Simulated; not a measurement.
# Density of states of LaSi₂

LaSi₂ in the tetragonal space group I4₁/amd, with a = 4.281 Å and c = 13.750 Å. An LDA+U calculation by the program (a plane-wave cutoff of 420 eV and 14 × 14 × 14 k-points); the density of states was taken on 18 × 18 × 18 k-points. An effective U acts on La f (6 eV). Zero is the Fermi level.

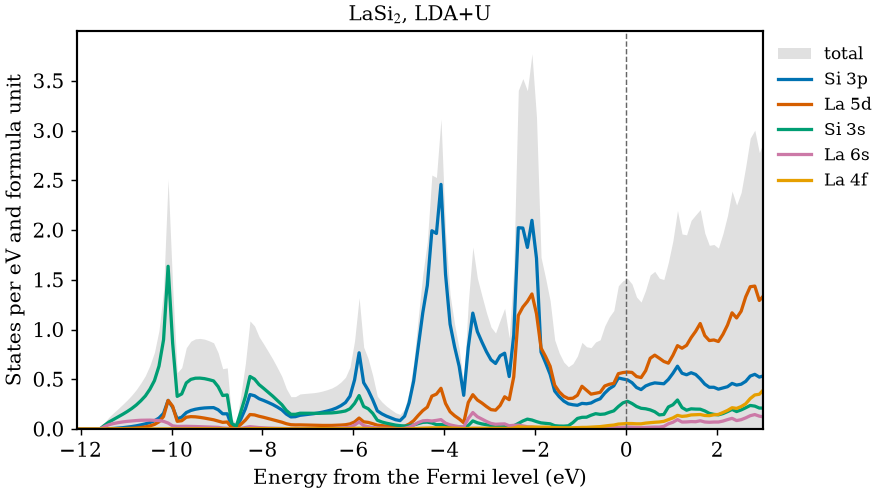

At the Fermi level lie 1.5 states per eV and formula unit, a mix of La 5d (39 %), Si 3p (33 %) and Si 3s (17 %). From the Fermi level filled states run without a break down to −11.5 eV; the lowest 1 eV of this range is mainly Si 3s (61 %) with La 6s (24 %). The tallest filled peak in the plot stands near −2.1 eV and is a mix of Si 3p (54 %) and La 5d (38 %).

Run time: 41 s on 4 threads of Arm Neoverse V2, shared host (SCF, bands and DOS, LDA+U, LaSi2, 6 atoms, k-mesh 14×14×14, cutoff 420 eV, dense mesh 18×18×18).
